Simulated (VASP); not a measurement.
# Bands of InSe along high-symmetry lines by LDA, PBEsol and r²SCAN

InSe in the trigonal space group R3m; a = 4.000 Å and c = 25.320 Å. The same cell and path were run with LDA, PBEsol and r²SCAN in VASP. Each set has its zero at its own valence-band top.

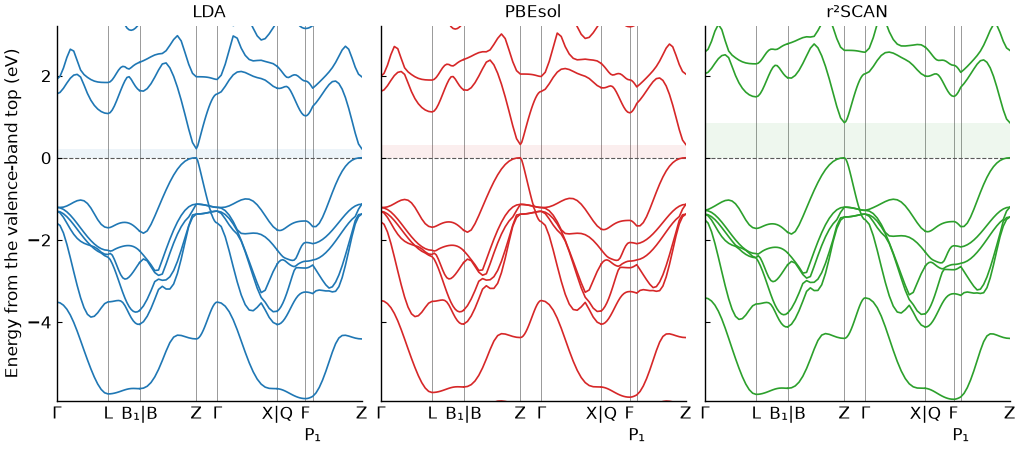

| functional | gap on the path (eV) | smallest vertical gap (eV) | valence top | conduction bottom |
| --- | --- | --- | --- | --- |
| LDA | 0.22 | 0.22 | Z | Z |
| PBEsol | 0.32 | 0.32 | Z | Z |
| r²SCAN | 0.86 | 0.86 | Z | Z |

r²SCAN gives the widest gap on this path, 0.86 eV, and LDA the narrowest, 0.22 eV: 0.64 eV apart. Both band edges stay at the same points. No spin–orbit coupling is included, which for In changes the bands noticeably.

Values given without a source come from calculations.

Wall times of the underlying runs (VASP, SCF and bands, InSe, 4 atoms, k-mesh 4×4×4, cutoff 400 eV), all on 8 MPI ranks of Intel Xeon 6975P-C (Granite Rapids), shared host:

| level | wall time |
| --- | --- |
| LDA | 2.1 min |
| PBEsol | 2.2 min |
| r2SCAN | 7 min |
